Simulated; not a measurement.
Single-point calculation of MoS2

MoS2 (R-3m, 3 atoms in the cell), computed with DFT r2SCAN, scalar-relativistic, plane waves, PAW, spin-polarised.

The structure derives from an entry of the Crystallography Open Database. Figures and captions count atoms from 1; the log counts them from 0 in places.

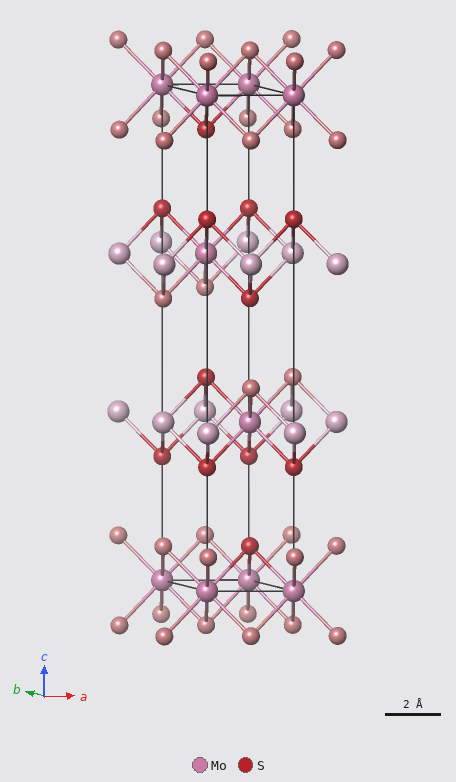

The structure (ball-and-stick view of the cell 3 times as large as that of the calculation, set on its symmetry axes, seen at an oblique angle; neighbours outside the cell are drawn fainter).

**The input**
```yaml
crystal:
  lattice:
    - [1.5855, 0.9153888518, 6.1149966667]
    - [-1.5855, 0.9153888518, 6.1149966667]
    - [0.0, -1.8307777036, 6.1149966667]
  atoms:
    - { symbol: Mo, position: [0.0, 0.0, 0.0], spin: 1.0 }
    - { symbol: S, position: [0.75, 0.75, 0.75] }
    - { symbol: S, position: [0.25, 0.25, 0.25] }
basis:
  ecutwfc: 500
kpoints:
  mp_grid: { grid: [6, 6, 6] }
hamiltonian:
  xc: r2scan
scf:
  occupations: { method: gaussian, width: 0.1 }
  lower_state_search: "off"
output:
  forces: true
  stress: true
  eigenvalues: true
  populations: true
magnetization:
  spin_polarized: true
```

Machine: 1 thread of Intel Xeon @ 2.50GHz (Skylake/Cascade Lake), 32 GiB of memory available, shared host.

Launch command:
```bash
dft run input.yaml --threads 1 --pin off --max-ram 2560MiB --backend cpu --events-out ev --progress --plain --runs-dir out
```

**Log**
```
basis.fft_grid_basis auto: the FFT boxes are laid along the combinations [[1, 0, -1], [0, 1, -1], [0, 0, 1]] of the cell's own vectors, 3.171, 3.171 and 6.383 Å long. The dense box has 24×24×48 points. Along the cell's own vectors, as sized, it would have 48×48×48, 4.00 times as many. Of the 12 symmetry operations that the crystal satisfies within crystal.symmetry.tolerance (time reversal apart; of a slab, those that keep its plane) the dense box along the cell's own vectors carries 12, and the one as laid loses 8 of those. basis.fft_grid_basis: typed keeps the cell's own vectors: state it where this run's energies or levels are differenced outside the engine with another run's, or held beside a run that keeps those vectors.
Engine: dft, x86_64-unknown-linux-gnu
Pseudopotentials: kind: paw
Pseudopotential: Mo, paw, valence charge 14, recommended cutoff 500 eV (meta_gga), Mo.paw
Pseudopotential: S, paw, valence charge 6, recommended cutoff 500 eV (meta_gga), S.paw
Functional definition: r2SCAN
  parameter k0 = 0.174
  parameter k1 = 0.065
  parameter a1 = 4.9479
  exchange = r2scan_x(k0 = k0, k1 = k1, a1 = a1)
  correlation = r2scan_c
Crystal: 3 atoms, lattice volume = 53.250 Å³
Basis set: ecut = 500 eV, 1355 PW (Γ), FFT grids on a1−a3, a2−a3, a3, exchange–correlation on 96×96×192 points (64 copies of the dense FFT grid, shifted against one another)
Bands: 18, of which v1, the nominal top of the filled ones, is band 13 counted from 1 (12 counted from 0)
Symmetry: 12 space group operations
Space group: R-3m (ITA 166), of the structure as read, at distance tolerance 3.8e-5 Å
Magnetic group: BNS 166.97 (UNI 1327), of the structure as read, at distance tolerance 3.8e-5 Å
k-points: 32 of 216
Non-local potential: Mo, projectors of the file, l = 0: 3, l = 1: 2, l = 2: 2, l = 3: 1
Non-local potential: S, projectors of the file, l = 0: 2, l = 1: 2, l = 2: 2
PAW form: soft (Blöchl's): semilocal exchange-correlation on the pseudo side does not see the compensation charge
PAW frozen core: Mo, regenerated for the run's functional (the file was generated under x = pbe(κ = 0.804, μ = 0.2195149727645171), c = pbe(β = 0.06672455060314922))
PAW frozen core: S, regenerated for the run's functional (the file was generated under x = pbe(κ = 0.804, μ = 0.2195149727645171), c = pbe(β = 0.06672455060314922))
PAW one-centre angular grid: Mo, 590 points (default); XC on 160 Gauss nodes
PAW one-centre angular grid: S, 302 points (default); XC on 160 Gauss nodes
Initial density: superposition of atomic densities (chi_scale 0.1, normalization cell)
Starting moments: Σ|m| = 1 μB on 1 of 3 sites
Initial wavefunctions: pseudopotential atomic-orbital guess
Functional: x = r2scan, c = r2scan; τ floored in thin density (d = 2e-4 eV/Å³)
SCF iter   1: F=-6776.559302 eV  HF=-6782.484266 eV  |F-HF|=5.92e0  |Δ(HF+E_count)|=         —  Δρ=6.57e-2 (↑6.57e-2 ↓3.29e-2)  dr2=7.30e0  dr2_τ=1.17e-1  dr2_m=3.06e-1  M=0.142 μB ∫|m|=0.310 μB  β_m=0.30  ethr=3.10e-3  ⟨swp⟩=5.9  Hψ=6552  notcnv=0
preconditioner: auto → Kerker (q_TF=auto, 2.421 Å⁻¹)  [metal: Δε(μ)=0.064 eV  Ē_g=10.259 eV  σ=0.100 eV  W_gap=0.35  n_scr=16 (ndim 8)  ℏωp=21.6 eV  f_vac=0.002  D(μ)=0.91/eV (n_scr^D=2)]
spin=Collinear: Kerker preconditioning applied to the charge; magnetization (m = ρ↑ − ρ↓) channel mixes plain (no charge-response kernel on spin).
SCF iter   2: F=-6780.217213 eV  HF=-6781.486450 eV  |F-HF|=1.27e0  |Δ(HF+E_count)|=   9.98e-1  Δρ=3.99e-2 (↑3.99e-2 ↓2.05e-2)  dr2=1.84e0  dr2_τ=2.32e-2  dr2_m=1.74e-1  M=0.056 μB ∫|m|=0.272 μB  β_m=0.30  ethr=3.10e-3  ⟨swp⟩=3.3  Hψ=3030  notcnv=0  defer=45  κ⁻¹=1.0e0(r=1)
SCF iter   3: F=-6781.148327 eV  HF=-6781.209245 eV  |F-HF|=6.09e-2  |Δ(HF+E_count)|=   2.77e-1  Δρ=1.80e-2 (↑1.53e-2 ↓1.80e-2)  dr2=2.39e-1  dr2_τ=2.38e-2  dr2_m=9.23e-2  M=0.028 μB ∫|m|=0.250 μB  β_m=0.30  ethr=3.10e-3  ⟨swp⟩=3.0  Hψ=2455  notcnv=0  defer=45  κ⁻¹=1.9e-3(r=2)
SCF iter   4: F=-6781.017942 eV  HF=-6781.296974 eV  |F-HF|=2.79e-1  |Δ(HF+E_count)|=   8.77e-2  Δρ=1.93e-2 (↑1.93e-2 ↓7.13e-3)  dr2=3.68e-1  dr2_τ=7.20e-3  dr2_m=5.37e-2  M=0.026 μB ∫|m|=0.197 μB  β_m=0.30  ethr=9.20e-4  ⟨swp⟩=3.6  Hψ=2874  notcnv=0  defer=49  κ⁻¹=1.4e-4(r=3)
SCF iter   5: F=-6781.108434 eV  HF=-6781.278250 eV  |F-HF|=1.70e-1  |Δ(HF+E_count)|=   1.87e-2  Δρ=1.37e-2 (↑4.98e-3 ↓1.37e-2)  dr2=2.13e-1  dr2_τ=9.46e-3  dr2_m=2.82e-2  M=0.017 μB ∫|m|=0.180 μB  β_m=0.30  ethr=9.20e-4  ⟨swp⟩=2.6  Hψ=2487  notcnv=0  defer=49  κ⁻¹=6.6e-5(r=4)
SCF iter   6: F=-6781.263567 eV  HF=-6781.254210 eV  |F-HF|=9.36e-3  |Δ(HF+E_count)|=   2.40e-2  Δρ=6.44e-3 (↑6.44e-3 ↓5.39e-3)  dr2=1.98e-3  dr2_τ=2.14e-3  dr2_m=1.68e-2  M=0.016 μB ∫|m|=0.142 μB  β_m=0.30  ethr=8.18e-4  ⟨swp⟩=2.2  Hψ=2222  notcnv=0  defer=45  κ⁻¹=5.2e-6(r=5)
SCF iter   7: F=-6781.265602 eV  HF=-6781.259973 eV  |F-HF|=5.63e-3  |Δ(HF+E_count)|=   5.76e-3  Δρ=4.78e-3 (↑4.78e-3 ↓4.25e-3)  dr2=5.85e-4  dr2_τ=1.44e-4  dr2_m=9.80e-3  M=0.012 μB ∫|m|=0.119 μB  β_m=0.33  ethr=7.63e-6  ⟨swp⟩=2.1  Hψ=1872  notcnv=0  defer=45
Mixer restart at iter 7: flushing history
spin-set hold released at iteration 7 (site moments contracting): the magnetisation degrees of freedom join the quasi-Newton model from the next iteration; the mixer history was flushed
SCF iter   8: F=-6781.266573 eV  HF=-6781.263202 eV  |F-HF|=3.37e-3  |Δ(HF+E_count)|=   3.23e-3  Δρ=3.49e-3 (↑3.49e-3 ↓3.25e-3)  dr2=2.51e-4  dr2_τ=7.94e-5  dr2_m=5.46e-3  M=0.009 μB ∫|m|=0.098 μB  β_m=0.30  ethr=2.25e-6  ⟨swp⟩=1.8  Hψ=1675  notcnv=0  defer=45  κ⁻¹=1.0e0(r=1)
SCF iter   9: F=-6781.267911 eV  HF=-6781.267709 eV  |F-HF|=2.03e-4  |Δ(HF+E_count)|=   4.51e-3  Δρ=7.52e-4 (↑5.34e-4 ↓7.52e-4)  dr2=1.38e-4  dr2_τ=2.34e-6  dr2_m=1.95e-4  M=0.001 μB ∫|m|=0.038 μB  β_m=0.31  ethr=9.66e-7  ⟨swp⟩=2.9  Hψ=2372  notcnv=0  defer=45  κ⁻¹=3.4e-3(r=2)
SCF iter  10: F=-6781.268169 eV  HF=-6781.268085 eV  |F-HF|=8.37e-5  |Δ(HF+E_count)|=   3.76e-4  Δρ=3.49e-4 (↑3.49e-4 ↓3.08e-4)  dr2=1.39e-5  dr2_τ=7.40e-7  dr2_m=5.07e-5  M=0.000 μB ∫|m|=0.019 μB  β_m=0.30  ethr=5.31e-7  ⟨swp⟩=2.0  Hψ=2045  notcnv=0  defer=45  κ⁻¹=1.9e-4(r=3)
SCF iter  11: F=-6781.268215 eV  HF=-6781.268195 eV  |F-HF|=2.06e-5  |Δ(HF+E_count)|=   1.10e-4  Δρ=1.72e-4 (↑1.72e-4 ↓1.69e-4)  dr2=5.86e-6  dr2_τ=3.27e-7  dr2_m=1.37e-5  M=0.000 μB ∫|m|=0.010 μB  β_m=0.30  ethr=5.34e-8  ⟨swp⟩=2.0  Hψ=1956  notcnv=0  defer=46  κ⁻¹=1.2e-4(r=4)
SCF iter  12: F=-6781.268233 eV  HF=-6781.268231 eV  |F-HF|=1.36e-6  |Δ(HF+E_count)|=   3.68e-5  Δρ=3.62e-5 (↑2.59e-5 ↓3.62e-5)  dr2=1.09e-6  dr2_τ=1.01e-8  dr2_m=3.02e-7  M=-0.000 μB ∫|m|=0.001 μB  β_m=0.30  ethr=2.26e-8  ⟨swp⟩=3.4  Hψ=2395  notcnv=0  defer=46  κ⁻¹=7.8e-5(r=5)
SCF iter  13: F=-6781.268233 eV  HF=-6781.268232 eV  |F-HF|=6.70e-7  |Δ(HF+E_count)|=   8.51e-7  Δρ=2.76e-5 (↑2.01e-5 ↓2.76e-5)  dr2=7.24e-7  dr2_τ=3.53e-9  dr2_m=1.88e-7  M=-0.000 μB ∫|m|=0.001 μB  β_m=0.31  ethr=4.20e-9  ⟨swp⟩=2.4  Hψ=1742  notcnv=0  defer=46  κ⁻¹=9.9e-6(r=6)
SCF iter  14: F=-6781.268233 eV  HF=-6781.268233 eV  |F-HF|=7.31e-8  |Δ(HF+E_count)|=   9.00e-7  Δρ=9.71e-6 (↑7.68e-6 ↓9.71e-6)  dr2=1.21e-7  dr2_τ=9.44e-10  dr2_m=2.45e-8  M=-0.000 μB ∫|m|=0.000 μB  β_m=0.30  ethr=2.79e-9  ⟨swp⟩=2.0  Hψ=1916  notcnv=0  defer=46  κ⁻¹=1.6e-7(r=7)
iter 15 did not close the SCF: its close was put off for a magnetic moment that had not settled (scf_convergence_deferred on its scf_iter line)
SCF iter  15: F=-6781.268233 eV  HF=-6781.268233 eV  |F-HF|=1.15e-8  |Δ(HF+E_count)|=   1.31e-7  Δρ=3.72e-6 (↑3.59e-6 ↓3.72e-6)  dr2=7.49e-9  dr2_τ=6.35e-10  dr2_m=5.14e-9  M=0.000 μB ∫|m|=0.000 μB  β_m=0.30  ethr=3.85e-10  ⟨swp⟩=8.6  Hψ=4563  notcnv=0  κ⁻¹=4.4e-8(r=8)
iter 16 did not close the SCF: its close was put off for a magnetic moment that had not settled (scf_convergence_deferred on its scf_iter line)
SCF iter  16: F=-6781.268233 eV  HF=-6781.268233 eV  |F-HF|=6.96e-9  |Δ(HF+E_count)|=   8.90e-9  Δρ=2.55e-6 (↑2.51e-6 ↓2.55e-6)  dr2=1.96e-9  dr2_τ=8.42e-11  dr2_m=2.41e-9  M=0.000 μB ∫|m|=0.000 μB  β_m=0.47  ethr=2.88e-11  ⟨swp⟩=1.9  Hψ=3565  notcnv=0  κ⁻¹=4.6e-8(r=8)
iter 17 did not close the SCF: its close was put off for a magnetic moment that had not settled (scf_convergence_deferred on its scf_iter line)
SCF iter  17: F=-6781.268233 eV  HF=-6781.268233 eV  |F-HF|=1.58e-9  |Δ(HF+E_count)|=   7.73e-9  Δρ=1.19e-6 (↑1.13e-6 ↓1.19e-6)  dr2=4.32e-10  dr2_τ=2.48e-11  dr2_m=5.27e-10  M=0.000 μB ∫|m|=0.000 μB  β_m=0.32  ethr=7.53e-12  ⟨swp⟩=1.3  Hψ=3550  notcnv=0  κ⁻¹=8.2e-7(r=8)
SCF iter  18: F=-6781.268233 eV  HF=-6781.268233 eV  |F-HF|=8.46e-11  |Δ(HF+E_count)|=   2.15e-9  Δρ=3.11e-7 (↑3.11e-7 ↓2.76e-7)  dr2=5.50e-11  dr2_τ=1.70e-12  dr2_m=2.41e-11  M=0.000 μB ∫|m|=0.000 μB  ethr=1.66e-12  ⟨swp⟩=1.0  Hψ=3866  notcnv=0
WARN: the starting moments were not kept: the SCF closed with an absolute magnetisation of 5.7e-6 μB, where they sum to 1 μB in size (1 site). That is at most 0.1 of that sum. Measured as dr2_m measures the in/out step, that magnetisation stands 4.5e-12 eV from none, at or under the dr2_threshold of 1.0e-7 eV: it is no larger than a step whose dr2_m would equal this threshold. The system may hold no moment; this SCF shows only that its start led to no more than that. To try another start: raise the starting moments (crystal.atoms[].spin, magnetization.per_species, magnetization.initial_magnetization, or on a non-collinear deck that types none of these the spinor_matrix: blocks that start its atoms; where the total moment is fixed, keep their sum and leave initial_magnetization as it is; typed ones take the place of any that the run laid by itself, positive ones on a crystal's lanthanoids without a Hubbard term where scf.initial_density.shell_occupations: [] is typed) or, if the notice of its spin-set hold's release reads "site moments contracting" or "site moments show no strong build", lengthen the hold (scf.mixing.spin_hold: { on: { confirm: 4 } }). Each may lead to a state that holds a moment. A second SCF, from the converged charge density, with the starting moments and any scf.initial_density.shell_occupations laid on it anew, would have followed, and was not run: the deck does not ask for one (magnetization.retry_lost_moments is false, the default). To let it run, set magnetization.retry_lost_moments: true and run the deck again, where that key's refused combinations let it; where memory then withholds it, that run's warning says so.
SCF 1 converged in 18 iterations: F = -6781.268233 eV  dr2 = 5.50e-11
  greatest PAW one-centre occupation: 0.996 electrons in one spin orbital (limit 2), on the Mo atom at site 0 (counted from 0), in its partial waves of l = 0
```

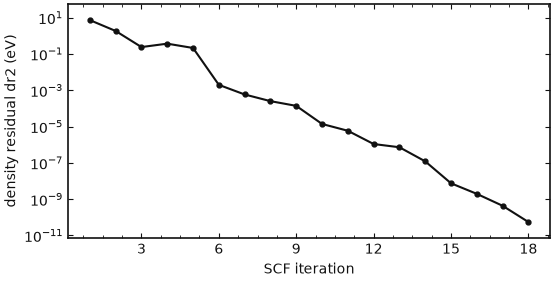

Convergence of the self-consistent field: density residual dr2 against the SCF iteration. The residual falls almost steadily, with no more than small rises.

```
this state was not tested for a lower state beside it, because the mixer in use, unlike msr1, does not test its closes by its own steps (another_mixer; see scf.mixing.algorithm and scf.lower_state_search)
SCF converged after 18 iterations
Magnetization: 0.0000 μB (13.0000 up, 13.0000 down)
Absolute magnetization: 0.0000 μB (∫|ρ↑−ρ↓|, with the PAW one-centre terms)
Spin contamination: 0.0000 ħ² per cell (⟨S²⟩ above its minimum at these occupations)
Per-site moments (μB) at R_I (Å): [(2.6567379646040325e-7, 0.9838640407937743), (-1.0876292760223191e-7, 0.9838640407937743), (-1.0876292761657746e-7, 0.9838640407937748)]
Free energy (F): -6781.268233 eV
Harris-Foulkes:  -6781.268233 eV  (|F-HF|=8.46e-11)
Internal energy: -6781.266463 eV  (E = F + TS)
E sigma→0 (E₀):  -6781.267348 eV
Entropy (-TS):   -0.001770 eV (-0.590 meV/atom)
Fermi energy:    10.971642 eV
--- Per-component energies (eV) ---
  E_band       = -174.274554
  E_kinetic    = 657.193641
  E_local      = -1974.600123  (includes V_loc(G=0)·N_el)
  E_nonlocal   = 198.938686
  E_hartree    = 759.832654
  E_xc         = -363.165501
  E_vxc        = -446.820881  (∫ρ·V_xc dr)
  E_paw        = -4436.084641  (= ΣΔE_a)
  E_vpaw       = -154.455867  (= ΣTr[D̂ρ^β])
  E_aug_tail   = 0.000008  (compensation charges beyond the density's cutoff)
  E_vtau       = 25.804650  (kinetic-family band-sum trace: ∫τ·v_τ [+ j·A + Jᵃ·Aᵃ] dr)
  E_ewald      = -1622.940449
  E_core_change = -0.440737  (= ΣΔE_core)
  E_smearing   = -0.001770  (= −TS)
  E_closure    = 0.000000  (closes the sum)
  Σ components = -6781.268233   (vs F -6781.268233, Δ=0.00e0)
--- Forces (eV/Å), atoms counted from 1 ---
  atom   1  Mo     0.00000000     0.00000000     0.00000000
  atom   2  S     -0.00000000     0.00000000     0.73354069
  atom   3  S      0.00000000    -0.00000000    -0.73354069
  max |Σ_I F_I| component: 2.78e-30 eV/Å
--- Stress (GPa, compression-positive) ---
        6.617569       0.000000       0.000000
        0.000000       6.617569      -0.000000
        0.000000      -0.000000       7.710078
  P = ⅓ Tr σ = 6.9817 GPa (69.817 kbar)
--- Band table (eV; the first three rows and the last of 64) ---
  k-point 0 ↑: bands = ["-52.7037", "-26.0361", "-25.9449", "-25.9449", "-4.8025", "-3.0921", "3.7657", "6.6752", "6.6752", "9.1889", "9.8806", "10.0310", "10.0310", "10.7976", "10.7976", "14.6763", "14.6763", "17.7569"]
  k-point 1 ↑: bands = ["-52.6928", "-26.0520", "-26.0136", "-25.9692", "-4.3430", "-3.0222", "4.3248", "5.9125", "6.8694", "7.9843", "9.0789", "9.3674", "9.8907", "11.3663", "11.7633", "14.0045", "14.4654", "19.0478"]
  k-point 2 ↑: bands = ["-52.6709", "-26.2607", "-26.0174", "-25.9687", "-3.3841", "-2.7034", "4.7846", "5.2340", "6.1904", "6.7451", "8.1733", "9.0581", "9.3128", "12.1137", "12.4286", "14.5731", "14.8775", "18.0418"]
  k-point 31 ↓: bands = ["-52.7037", "-26.0362", "-25.9449", "-25.9449", "-4.5438", "-3.5126", "4.7989", "6.6933", "6.6933", "7.0271", "10.0415", "10.0415", "10.6921", "10.6921", "11.0886", "14.7978", "14.7978", "17.6076"]
--- Löwdin populations: 3 sites ---
  site symbol       q [e]    m [muB]
     0     Mo     13.6214     0.0000
     1      S      6.0881     0.0000
     2      S      6.0881     0.0000
  spilling = 0.007785 (of n_electrons = 26.000000)
```

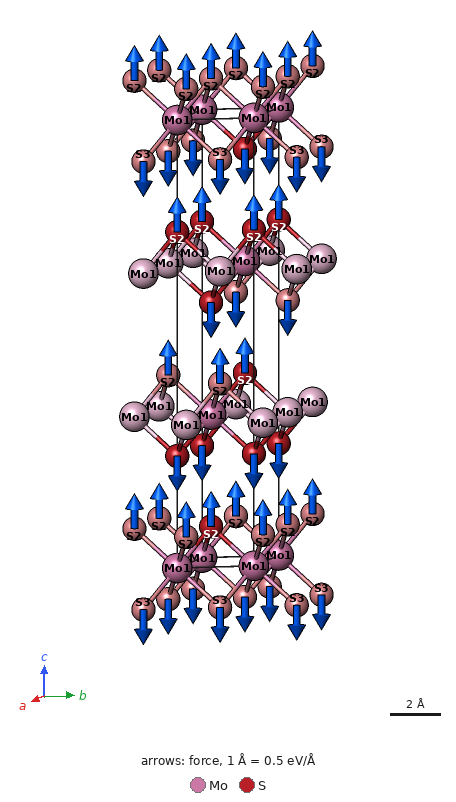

Forces on the atoms as blue arrows (ball-and-stick view of the cell 3 times as large as that of the calculation, set on its symmetry axes, seen slightly off an axis; neighbours outside the cell are drawn fainter; atoms are numbered from 1 in the order of the input). The largest act on S2, S3 (0.73 eV/Å). The geometry is not a stationary point of this energy.

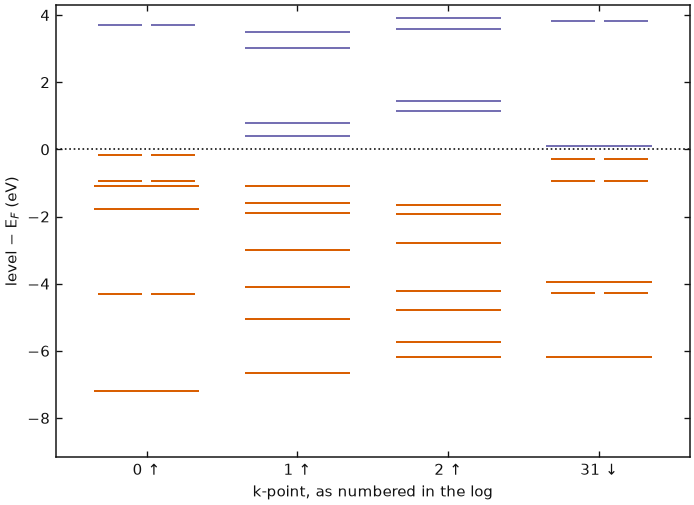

Kohn–Sham levels near the Fermi level (dotted) at the few k-points that the log prints; levels within 0.02 eV of each other stand side by side. The system is metallic on the full mesh.

**Results in brief**

- outcome: converged
- space group (tolerance 0.01 Å): R-3m (166)
- electrons treated: 26
- free energy: −6781.2682 eV
- Fermi energy: 10.972 eV
- gap on the k-point mesh: none (metallic)
- net moment of the cell: 0.00 μB
- integrated absolute moment: 0.00 μB
- pressure: 6.98 GPa
- largest force (length of the vector): 0.734 eV/Å
- wall time: 20 s
- peak memory: 0.5 GiB

The electronic state found may not be the lowest one. Warnings of the run: some starting moments were not kept; the state was not tested for a lower one. The cell is under a pressure of 7.0 GPa at this level, so it is not at its equilibrium volume.
